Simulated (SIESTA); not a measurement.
# Fe: 5 runs along one coordinate

System: Fe (2 atoms in the cell).
Method: Kohn-Sham DFT of a periodic cell, PBEsol, PseudoDojo 0.4 standard, converted to PSML, spin-polarised (SIESTA 5.4.2).

The 5 runs differ only in the geometry, by an even scaling of the cell at fixed fractional positions. The structure derives from a Materials Project entry.

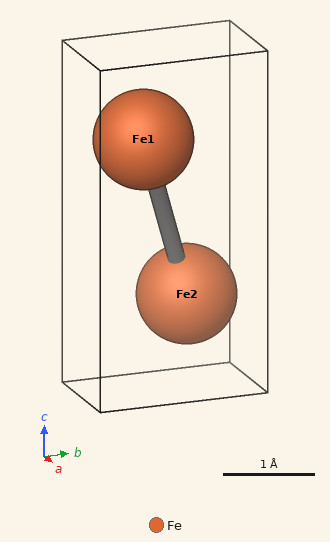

Figure 1. The structure of run 3 (ball-and-stick view of the cell of the calculation, seen slightly off an axis; atoms are numbered from 1 in the order of the input). An atom can appear more than once, as a periodic image.

**Input of run 3**
```
SystemName                      Fe
SystemLabel                     Fe
NumberOfSpecies                 1
NumberOfAtoms                   2
%block ChemicalSpeciesLabel
  1  26 Fe
%endblock ChemicalSpeciesLabel

LatticeConstant                 1.0 Ang
%block LatticeVectors
     2.4178204650     0.0000000000     0.0000000000
    -1.2089102325     2.0938939445     0.0000000000
     0.0000000000     0.0000000000     3.8161488980
%endblock LatticeVectors
AtomicCoordinatesFormat         Fractional
%block AtomicCoordinatesAndAtomicSpecies
     0.6666666667     0.3333333333     0.7500000000  1  Fe
     0.3333333333     0.6666666667     0.2500000000  1  Fe
%endblock AtomicCoordinatesAndAtomicSpecies

%block kgrid.MonkhorstPack
    9   0   0  0.0
    0   9   0  0.0
    0   0   5  0.0
%endblock kgrid.MonkhorstPack
XC.Functional                   GGA
XC.Authors                      PBEsol
PAO.BasisSize                   DZP
PAO.EnergyShift                 0.003 Ry
Mesh.Cutoff                     800 Ry
Spin                            polarized
%block DM.InitSpin
    1   3.000
    2   3.000
%endblock DM.InitSpin
OccupationFunction              FD
ElectronicTemperature           0.05 eV
MaxSCFIterations                200
SCF.MustConverge                false
SCF.Mixer.Method                Pulay
SCF.Mixer.Weight                0.1
SCF.Mixer.History               10
SCF.DM.Tolerance                5.0e-05
SCF.H.Tolerance                 1.0e-03 eV
WriteForces                     true
Charge.Mulliken                 end
%block PAO.Basis
  Fe 5
  n=3 0 2
    2.625 0.000
  n=4 0 2
    7.520 0.000
  n=3 1 2
    2.943 0.000
  n=4 1 1
    7.520
  n=3 2 2
    4.859 0.000
%endblock PAO.Basis
```

Command:
```bash
siesta Fe.fdf > Fe.out 2>&1
```

Run 4 differs from it as follows:
```diff
-     2.4178204650     0.0000000000     0.0000000000
-    -1.2089102325     2.0938939445     0.0000000000
-     0.0000000000     0.0000000000     3.8161488980
+     2.4341575853     0.0000000000     0.0000000000
+    -1.2170787927     2.1080423057     0.0000000000
+     0.0000000000     0.0000000000     3.8419344700
```

**Results, with one run withheld**

| run | volume per atom (Å³) | free energy per atom, from the lowest run given (meV) | pressure (GPa) |
| --- | --- | --- | --- |
| 1 | 9.266 | 34.56 | 22.88 |
| 2 | 9.463 | 11.97 | 13.83 |
| 3 | 9.660 | 0.00 | 5.81 |
| 4 | 9.857 | ? | ? |
| 5 | 10.054 | 1.61 | −7.20 |

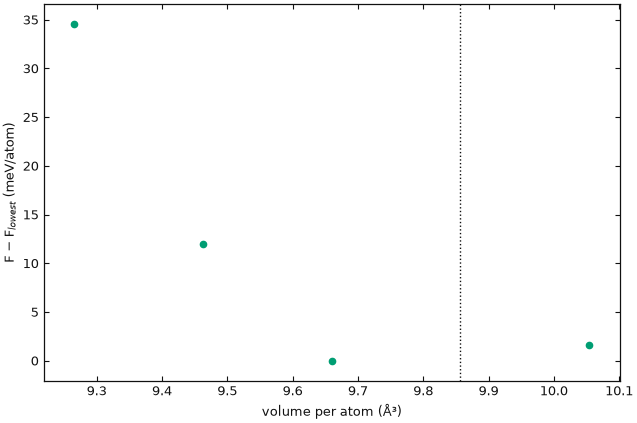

Figure 2. Free energy per atom of the runs given; the dotted line marks run 4.

What should run 4 give?

A quadratic polynomial in V^(−2/3) (the Birch–Murnaghan form), fitted to the 4 runs given, misses them by at most 0.18 meV per atom. With x = V^(−2/3) − 0.22133 Å⁻², it reads F = 2.4035 + 3381 x + 4.9044e+05 x² (meV per atom). At run 4 it gives −3.36 meV per atom, and the run itself gives −3.31. The slope of the fit gives a pressure −dF/dV of −0.83 GPa there, and the run prints −0.50 GPa. The two needn't agree exactly: the fit is approximate, and the printed stress is taken on a finite basis. The fit has its minimum at 9.833 Å³ per atom, where V d²F/dV² gives 337 GPa. Cell shape and fractional positions are held, so this is the stiffness under even scaling; the relaxed bulk modulus wasn't computed.

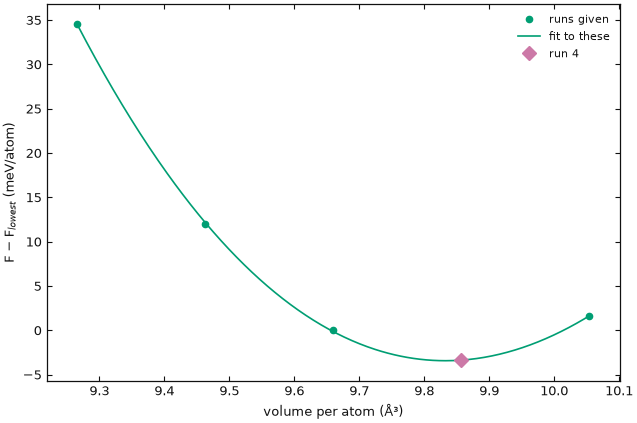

Figure 3. The fit and the withheld run.

**Some lines of the output (run 4)**
```
[...]
outcell: Cell volume (Ang**3)        :     19.7141
stepf: Fermi-Dirac step function
siesta: Etot    =     -6810.995367
siesta: FreeEng =     -6811.034187
        iscf     Eharris(eV)        E_KS(eV)     FreeEng(eV)     dDmax    Ef(eV) dHmax(eV)
siesta: E_KS(eV) =            -6814.0443
siesta: E_KS - E_eggbox =     -6814.0443
siesta: Etot    =     -6814.044267
siesta: FreeEng =     -6814.060043
siesta:         Fermi =      -6.624973
siesta: Cell volume =         19.714146 Ang**3
    Orbital volume contribution        =           1.817107 eV
```

Notes: Points of doubt noted for this run: mulliken charges of long orbitals. With a small basis of atomic orbitals these values can differ much from converged plane-wave results.

Time and hardware: 5 timed runs behind this (PBEsol single point; inputs of 2 atoms) needed 3.1 to 5.9 min of wall time each (median 3.3 min), on one thread of Arm Neoverse V1. The hosts were shared, so the times are rough.
